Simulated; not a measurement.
Molecular dynamics of BSiH4ClO2 (part 1 of 2)

- system: BSiH4ClO2, SMILES OB(Cl)O[SiH3]
- method: RKS revPBE/def2-SVP

The geometry comes from this level: PBE0-D4/def2-TZVP.

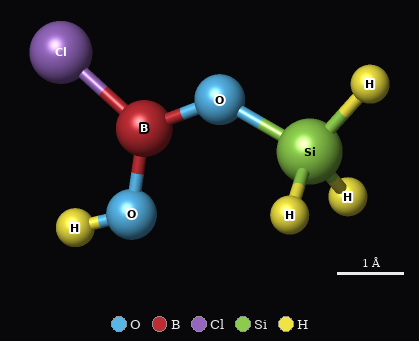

The input geometry (ball-and-stick view, seen at a tilt). Bond lengths as drawn: B–Cl 1.78 Å, B–O 1.34 to 1.36 Å, H–O 0.96 Å, H–Si 1.48 Å and O–Si 1.66 Å.

Input:
```yaml
crystal:
  periodic: [false, false, false]
  atoms:
    - {symbol: O, position_ang: [-1.488844, 0.491114, 0.723104]}
    - {symbol: B, position_ang: [-0.230047, 0.993200, 0.686034]}
    - {symbol: Cl, position_ang: [0.150735, 2.510624, 1.524862]}
    - {symbol: O, position_ang: [0.744522, 0.354718, 0.017872]}
    - {symbol: Si, position_ang: [0.741010, -1.054418, -0.858048]}
    - {symbol: H, position_ang: [-2.103899, 1.027573, 1.228082]}
    - {symbol: H, position_ang: [2.126179, -1.242952, -1.344074]}
    - {symbol: H, position_ang: [-0.193316, -0.936441, -2.003719]}
    - {symbol: H, position_ang: [0.342160, -2.189717, 0.008788]}
basis:
  gaussian: {orbitals: def2-SVP}
hamiltonian: {xc: {name: revPBE}}
md: {timestep: 0.5 fs, n_steps: 30, ensemble: nvt_langevin, temperature: 1000, initial_velocities: maxwell_boltzmann, friction: 0.01, seed: 69}
```

Run on 4 threads of Intel Xeon @ 2.90GHz, 15 GiB of memory available, shared host.

Command:
```bash
dft run in.yaml --threads 4 --pin off --events-out ev --progress --plain --max-ram 10444MiB
```

What the program printed:
```
Functional definition: revPBE
  name "revPBE"
  cite "Zhang & Yang, Phys. Rev. Lett. 80, 890 (1998) doi:10.1103/PhysRevLett.80.890"
  cite "Perdew, Burke & Ernzerhof, Phys. Rev. Lett. 77, 3865 (1996) doi:10.1103/PhysRevLett.77.3865"
  parameter kappa = 1.245
  parameter beta = 0.06672455060314922
  exchange = pbe_x(kappa = kappa, mu = beta*pi^2/3)
  correlation = pbe_c(beta = beta)
1063 factors; their error is unknown
mean field evaluation 1: about -25216.8830 eV, gradient 6.8e1 eV
mean field evaluation 2: about -25188.7496 eV, gradient 1.4e2 eV
mean field evaluation 4: about -25224.8644 eV, gradient 6.7e0 eV
mean field evaluation 8: about -25224.8939 eV, gradient 1.1e-1 eV
mean field -25224.89391816 eV, -926.9977534453 hartree, gradient 6.0e-5 eV, S^2 0.000000; 0 other end points of the search recorded, 0 dependent functions left out
the calculation of the forces begins
reference -25224.89396158 eV, -926.9977550407 hartree; 28, 28 occupied and 70, 70 virtual orbitals, 1063 factors
md step     0: t =     0.00 fs  T =   888.9 K  F+E_penalty+E_count = -25224.89391816 eV  E_kin = 1.034080 eV  (25 SCF iters)
these checks for a lower state are left out or cut short: starts, cluster_reference, orbital_swaps, neighbouring_geometries, increment
1063 factors; their error is unknown
mean field evaluation 16: about -25224.9193 eV, gradient 1.5e0 eV
mean field -25224.86906668 eV, -926.9968401703 hartree, gradient 9.7e-6 eV, S^2 0.000000; 0 other end points of the search recorded, 0 dependent functions left out
the calculation of the forces begins
reference -25224.86911001 eV, -926.9968417625 hartree; 28, 28 occupied and 70, 70 virtual orbitals, 1063 factors
md step     1: t =     0.50 fs  T =   847.2 K  F+E_penalty+E_count = -25224.86906668 eV  E_kin = 0.985536 eV  (28 SCF iters)
[... from here on the SCF iterations and repeated set-up lines of each step are left out, up to the last step ...]
md step     2: t =     1.00 fs  T =   830.5 K  F+E_penalty+E_count = -25224.83017065 eV  E_kin = 0.966183 eV  (30 SCF iters)
md step     3: t =     1.50 fs  T =   756.6 K  F+E_penalty+E_count = -25224.78820403 eV  E_kin = 0.880165 eV  (30 SCF iters)
md step     4: t =     2.00 fs  T =   744.1 K  F+E_penalty+E_count = -25224.75171043 eV  E_kin = 0.865678 eV  (28 SCF iters)
md step     5: t =     2.50 fs  T =   708.5 K  F+E_penalty+E_count = -25224.72348186 eV  E_kin = 0.824171 eV  (29 SCF iters)
md step     6: t =     3.00 fs  T =   686.4 K  F+E_penalty+E_count = -25224.70025314 eV  E_kin = 0.798564 eV  (29 SCF iters)
md step     7: t =     3.50 fs  T =   623.2 K  F+E_penalty+E_count = -25224.68104608 eV  E_kin = 0.724996 eV  (29 SCF iters)
md step     8: t =     4.00 fs  T =   616.2 K  F+E_penalty+E_count = -25224.66443044 eV  E_kin = 0.716866 eV  (29 SCF iters)
md step     9: t =     4.50 fs  T =   591.5 K  F+E_penalty+E_count = -25224.64727623 eV  E_kin = 0.688080 eV  (29 SCF iters)
md step    10: t =     5.00 fs  T =   565.3 K  F+E_penalty+E_count = -25224.63052199 eV  E_kin = 0.657595 eV  (29 SCF iters)
md step    11: t =     5.50 fs  T =   575.4 K  F+E_penalty+E_count = -25224.61176460 eV  E_kin = 0.669403 eV  (29 SCF iters)
md step    12: t =     6.00 fs  T =   611.6 K  F+E_penalty+E_count = -25224.59132910 eV  E_kin = 0.711505 eV  (31 SCF iters)
md step    13: t =     6.50 fs  T =   601.5 K  F+E_penalty+E_count = -25224.57025579 eV  E_kin = 0.699757 eV  (30 SCF iters)
md step    14: t =     7.00 fs  T =   612.3 K  F+E_penalty+E_count = -25224.54827501 eV  E_kin = 0.712262 eV  (30 SCF iters)
md step    15: t =     7.50 fs  T =   569.0 K  F+E_penalty+E_count = -25224.52612435 eV  E_kin = 0.661987 eV  (31 SCF iters)
md step    16: t =     8.00 fs  T =   551.3 K  F+E_penalty+E_count = -25224.50224395 eV  E_kin = 0.641390 eV  (31 SCF iters)
md step    17: t =     8.50 fs  T =   572.0 K  F+E_penalty+E_count = -25224.47891600 eV  E_kin = 0.665464 eV  (28 SCF iters)
md step    18: t =     9.00 fs  T =   551.3 K  F+E_penalty+E_count = -25224.45584298 eV  E_kin = 0.641297 eV  (29 SCF iters)
md step    19: t =     9.50 fs  T =   495.4 K  F+E_penalty+E_count = -25224.43014941 eV  E_kin = 0.576275 eV  (30 SCF iters)
md step    20: t =    10.00 fs  T =   473.1 K  F+E_penalty+E_count = -25224.40429303 eV  E_kin = 0.550393 eV  (30 SCF iters)
md step    21: t =    10.50 fs  T =   477.5 K  F+E_penalty+E_count = -25224.38934967 eV  E_kin = 0.555544 eV  (30 SCF iters)
md step    22: t =    11.00 fs  T =   496.7 K  F+E_penalty+E_count = -25224.38984438 eV  E_kin = 0.577883 eV  (30 SCF iters)
md step    23: t =    11.50 fs  T =   510.7 K  F+E_penalty+E_count = -25224.40331337 eV  E_kin = 0.594130 eV  (29 SCF iters)
md step    24: t =    12.00 fs  T =   550.8 K  F+E_penalty+E_count = -25224.42965661 eV  E_kin = 0.640803 eV  (30 SCF iters)
md step    25: t =    12.50 fs  T =   578.1 K  F+E_penalty+E_count = -25224.46251292 eV  E_kin = 0.672496 eV  (29 SCF iters)
md step    26: t =    13.00 fs  T =   610.6 K  F+E_penalty+E_count = -25224.49003867 eV  E_kin = 0.710331 eV  (29 SCF iters)
md step    27: t =    13.50 fs  T =   662.7 K  F+E_penalty+E_count = -25224.50677598 eV  E_kin = 0.770982 eV  (31 SCF iters)
md step    28: t =    14.00 fs  T =   707.8 K  F+E_penalty+E_count = -25224.51245123 eV  E_kin = 0.823372 eV  (31 SCF iters)
md step    29: t =    14.50 fs  T =   696.7 K  F+E_penalty+E_count = -25224.50525572 eV  E_kin = 0.810509 eV  (30 SCF iters)
these checks for a lower state are left out or cut short: starts, cluster_reference, orbital_swaps, neighbouring_geometries, increment
1063 factors; their error is unknown
mean field -25224.48938723 eV, -926.9828872076 hartree, gradient 1.2e-5 eV, S^2 0.000000; 0 other end points of the search recorded, 0 dependent functions left out
the calculation of the forces begins
reference -25224.48943087 eV, -926.9828888115 hartree; 28, 28 occupied and 70, 70 virtual orbitals, 1063 factors
1063 factors; their error is unknown
mean field evaluation 256: about -25224.4894 eV, gradient 9.2e-2 eV
mean field -25224.48938723 eV, -926.9828872076 hartree, gradient 1.2e-5 eV, S^2 0.000000; 1 other end points of the search recorded, 0 dependent functions left out
the calculation of the forces begins
reference -25224.48943087 eV, -926.9828888115 hartree; 28, 28 occupied and 70, 70 virtual orbitals, 1063 factors
md step    30: t =    15.00 fs  T =   689.3 K  F+E_penalty+E_count = -25224.48938723 eV  E_kin = 0.801876 eV  (27 SCF iters)
```

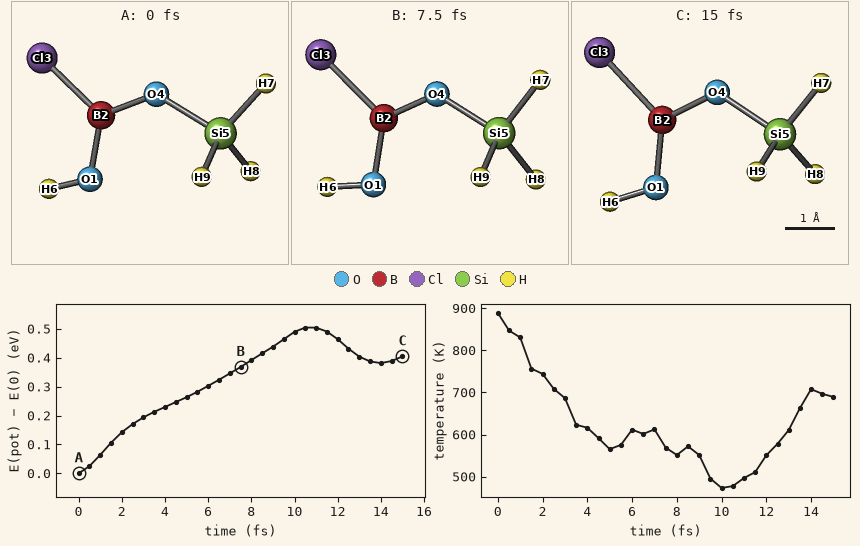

Frames of the molecular dynamics (ball-and-stick, seen at a tilt) above the curves, on which the letters mark them. The trajectory kept here has 31 frames over 15 fs. The temperature starts at 889 K, ranges from 473 to 889 K and averages 575 K over the second half. The potential energy ends 0.405 eV above its first value. After an unweighted best fit of the last frame on the first, the root-mean-square displacement is 0.14 Å, and Cl3 has moved furthest (0.25 Å).

```
Total energy: -25224.48943087 eV, -926.9828888115 hartree
Atom 0 at    -1.570904     0.326375     0.672550 Å, force     0.182585     1.859786     1.440768 eV/Å
Atom 1 at    -0.326204     0.983350     0.644053 Å, force     1.008737     0.257498     0.617654 eV/Å
Atom 2 at     0.265998     2.589664     1.579873 Å, force    -1.289684    -1.678341    -0.885605 eV/Å
Atom 3 at     0.747888     0.410875    -0.014102 Å, force    -1.320418     0.592971     0.272978 eV/Å
Atom 4 at     0.716011    -1.099781    -0.795016 Å, force     0.374509    -0.272793     0.193883 eV/Å
Atom 5 at    -2.207890     0.727136     1.358077 Å, force     1.107205    -0.581435    -1.273989 eV/Å
Atom 6 at     2.127440    -1.300987    -1.180842 Å, force     0.360193    -0.059313    -0.369300 eV/Å
Atom 7 at    -0.196720    -1.122625    -1.980631 Å, force    -0.104141     0.000033    -0.000847 eV/Å
Atom 8 at     0.437233    -2.167132     0.214817 Å, force    -0.318986    -0.118407     0.004458 eV/Å
Dipole moment:    -0.412806    -0.291060    -0.029585 e Å
```

Trajectory as extended XYZ (Å, eV, eV/Å), 31 frames, from step=0 to step=30:
```
9
Properties=species:S:1:pos:R:3:forces:R:3 step=0 time_fs=0.0 energy=-25224.89392 temperature=888.9
O    -1.4888    0.4911    0.7231   -0.2562  -0.6771  -0.3511
B    -0.2300    0.9932    0.6860   -0.1445   0.3017   0.2277
Cl    0.1507    2.5106    1.5249    0.1446   0.4970   0.2692
O     0.7445    0.3547    0.0179    0.6199   0.6331   0.2225
Si    0.7410   -1.0544   -0.8580    0.0214  -0.7373  -0.4648
H    -2.1039    1.0276    1.2281   -0.4126   0.3879   0.3563
H     2.1262   -1.2430   -1.3441    0.3321  -0.0791  -0.1380
H    -0.1933   -0.9364   -2.0037   -0.2191  -0.0072  -0.3108
H     0.3422   -2.1897    0.0088   -0.0856  -0.3189   0.1891
9
Properties=species:S:1:pos:R:3:forces:R:3 step=1 time_fs=0.5 energy=-25224.86907 temperature=847.2
O    -1.4941    0.4841    0.7204    0.3599  -0.8754  -0.6622
B    -0.2312    0.9892    0.6795   -0.3225   0.4509   0.4083
Cl    0.1539    2.5140    1.5263    0.0605   0.2982   0.1597
O     0.7442    0.3557    0.0164    0.6655   0.6392   0.1769
Si    0.7395   -1.0530   -0.8558    0.3913  -0.8929  -0.2557
H    -2.0867    1.0241    1.2275   -0.8600   0.7245   0.6933
H     2.1322   -1.2389   -1.3320    0.2655  -0.0706  -0.1366
H    -0.1854   -0.9625   -1.9830   -0.4730   0.0770  -0.6520
H     0.3418   -2.1913    0.0020   -0.0872  -0.3509   0.2684
9
Properties=species:S:1:pos:R:3:forces:R:3 step=2 time_fs=1.0 energy=-25224.83017 temperature=830.5
O    -1.4989    0.4769    0.7175    0.7580  -0.9526  -0.8427
B    -0.2327    0.9848    0.6731   -0.4726   0.6144   0.5888
Cl    0.1574    2.5175    1.5276   -0.0220   0.1051   0.0532
O     0.7439    0.3564    0.0149    0.7130   0.6500   0.1316
Si    0.7380   -1.0517   -0.8535    0.7908  -1.0369  -0.0555
H    -2.0727    1.0221    1.2296   -1.1209   0.9219   0.8975
H     2.1395   -1.2349   -1.3207    0.1733  -0.0599  -0.1283
H    -0.1782   -0.9872   -1.9638   -0.7285   0.1456  -0.9905
H     0.3426   -2.1919   -0.0032   -0.0910  -0.3876   0.3457
9
Properties=species:S:1:pos:R:3:forces:R:3 step=3 time_fs=1.5 energy=-25224.78820 temperature=756.6
O    -1.5033    0.4699    0.7146    0.9478  -0.8928  -0.8788
B    -0.2344    0.9800    0.6669   -0.5963   0.7874   0.7618
Cl    0.1612    2.5210    1.5290   -0.1013  -0.0809  -0.0481
O     0.7435    0.3571    0.0130    0.7622   0.6716   0.0931
Si    0.7368   -1.0500   -0.8512    1.1646  -1.1879   0.0914
H    -2.0607    1.0220    1.2351   -1.2020   0.9653   0.9576
H     2.1475   -1.2327   -1.3104    0.0630  -0.0446  -0.1123
H    -0.1721   -1.0099   -1.9484   -0.9451   0.1979  -1.2782
H     0.3427   -2.1920   -0.0073   -0.0930  -0.4159   0.4135
9
Properties=species:S:1:pos:R:3:forces:R:3 step=4 time_fs=2.0 energy=-25224.75171 temperature=744.1
O    -1.5076    0.4630    0.7114    0.9813  -0.6955  -0.7779
B    -0.2361    0.9754    0.6613   -0.7285   0.9543   0.9265
Cl    0.1652    2.5245    1.5305   -0.1754  -0.2519  -0.1398
O     0.7427    0.3581    0.0111    0.8275   0.6883   0.0479
Si    0.7357   -1.0482   -0.8487    1.4472  -1.3500   0.1667
H    -2.0505    1.0236    1.2431   -1.1343   0.8656   0.8824
H     2.1552   -1.2332   -1.3003   -0.0425  -0.0246  -0.0960
H    -0.1685   -1.0312   -1.9377   -1.0861   0.2369  -1.4737
H     0.3412   -2.1922   -0.0102   -0.0892  -0.4231   0.4638
9
Properties=species:S:1:pos:R:3:forces:R:3 step=5 time_fs=2.5 energy=-25224.72348 temperature=708.5
O    -1.5116    0.4559    0.7080    0.8776  -0.3467  -0.5315
B    -0.2376    0.9713    0.6560   -0.8776   1.1008   1.0852
Cl    0.1693    2.5278    1.5324   -0.2438  -0.4040  -0.2222
O     0.7418    0.3592    0.0094    0.8986   0.6990  -0.0048
Si    0.7347   -1.0463   -0.8463    1.6149  -1.5276   0.2056
H    -2.0428    1.0270    1.2533   -0.9239   0.6143   0.6593
H     2.1609   -1.2341   -1.2886   -0.1126  -0.0093  -0.0921
H    -0.1666   -1.0518   -1.9312   -1.1578   0.2677  -1.5845
H     0.3380   -2.1937   -0.0114   -0.0753  -0.3942   0.4850
9
Properties=species:S:1:pos:R:3:forces:R:3 step=6 time_fs=3.0 energy=-25224.70025 temperature=686.4
O    -1.5153    0.4486    0.7046    0.7081   0.0663  -0.2144
B    -0.2393    0.9676    0.6509   -1.0081   1.2294   1.2315
Cl    0.1736    2.5307    1.5345   -0.3087  -0.5413  -0.2981
O     0.7412    0.3601    0.0080    0.9560   0.7178  -0.0500
Si    0.7334   -1.0446   -0.8439    1.6904  -1.7133   0.1829
H    -2.0372    1.0310    1.2642   -0.6584   0.2916   0.3621
H     2.1656   -1.2335   -1.2766   -0.1674  -0.0007  -0.0950
H    -0.1672   -1.0711   -1.9286   -1.1563   0.2927  -1.6030
H     0.3346   -2.1962   -0.0109   -0.0557  -0.3424   0.4840
9
Properties=species:S:1:pos:R:3:forces:R:3 step=7 time_fs=3.5 energy=-25224.68105 temperature=623.2
O    -1.5186    0.4413    0.7014    0.5442   0.4674   0.1013
B    -0.2412    0.9644    0.6462   -1.1236   1.3379   1.3619
Cl    0.1780    2.5336    1.5364   -0.3696  -0.6630  -0.3658
O     0.7403    0.3608    0.0068    1.0062   0.7476  -0.0860
Si    0.7322   -1.0430   -0.8413    1.6781  -1.8962   0.0574
H    -2.0336    1.0340    1.2742   -0.4090  -0.0253   0.0648
H     2.1701   -1.2315   -1.2659   -0.2211   0.0057  -0.0980
H    -0.1709   -1.0894   -1.9300   -1.0676   0.3148  -1.5103
H     0.3329   -2.1985   -0.0088   -0.0376  -0.2890   0.4747
9
Properties=species:S:1:pos:R:3:forces:R:3 step=8 time_fs=4.0 energy=-25224.66443 temperature=616.2
O    -1.5221    0.4342    0.6984    0.4062   0.8545   0.4099
B    -0.2431    0.9617    0.6423   -1.2384   1.4210   1.4726
Cl    0.1823    2.5365    1.5381   -0.4261  -0.7698  -0.4245
O     0.7393    0.3615    0.0058    1.0466   0.7817  -0.1160
Si    0.7317   -1.0416   -0.8386    1.5699  -2.0888  -0.1095
H    -2.0313    1.0358    1.2848   -0.1773  -0.3289  -0.2268
H     2.1742   -1.2292   -1.2540   -0.2553   0.0074  -0.1099
H    -0.1769   -1.1060   -1.9346   -0.9118   0.3366  -1.3356
H     0.3315   -2.2010   -0.0035   -0.0139  -0.2137   0.4397
9
Properties=species:S:1:pos:R:3:forces:R:3 step=9 time_fs=4.5 energy=-25224.64728 temperature=591.5
O    -1.5256    0.4274    0.6956    0.3081   1.1867   0.6776
B    -0.2455    0.9593    0.6392   -1.3198   1.4862   1.5587
Cl    0.1865    2.5395    1.5402   -0.4810  -0.8712  -0.4790
O     0.7385    0.3622    0.0051    1.0652   0.8212  -0.1363
Si    0.7313   -1.0406   -0.8358    1.3889  -2.2743  -0.2961
H    -2.0295    1.0363    1.2950    0.0047  -0.5832  -0.4765
H     2.1766   -1.2280   -1.2406   -0.2590   0.0063  -0.1328
H    -0.1844   -1.1213   -1.9420   -0.7144   0.3609  -1.1081
H     0.3301   -2.2032    0.0037    0.0073  -0.1327   0.3924
9
Properties=species:S:1:pos:R:3:forces:R:3 step=10 time_fs=5.0 energy=-25224.63052 temperature=565.3
O    -1.5290    0.4207    0.6931    0.2595   1.4366   0.8750
B    -0.2483    0.9572    0.6364   -1.3749   1.5377   1.6301
Cl    0.1907    2.5425    1.5424   -0.5344  -0.9652  -0.5300
O     0.7373    0.3629    0.0045    1.0738   0.8599  -0.1527
Si    0.7308   -1.0399   -0.8333    1.1683  -2.4582  -0.4994
H    -2.0287    1.0341    1.3033    0.1247  -0.7616  -0.6569
H     2.1781   -1.2279   -1.2282   -0.2553   0.0074  -0.1568
H    -0.1937   -1.1347   -1.9520   -0.4883   0.3860  -0.8394
H     0.3302   -2.2058    0.0127    0.0265  -0.0425   0.3302
```

Run time: the run behind this (9 atoms in its input) took 20 s of wall time on 4 threads of Intel Xeon Platinum 8375C. The machine was shared with other jobs. The program was a development build.
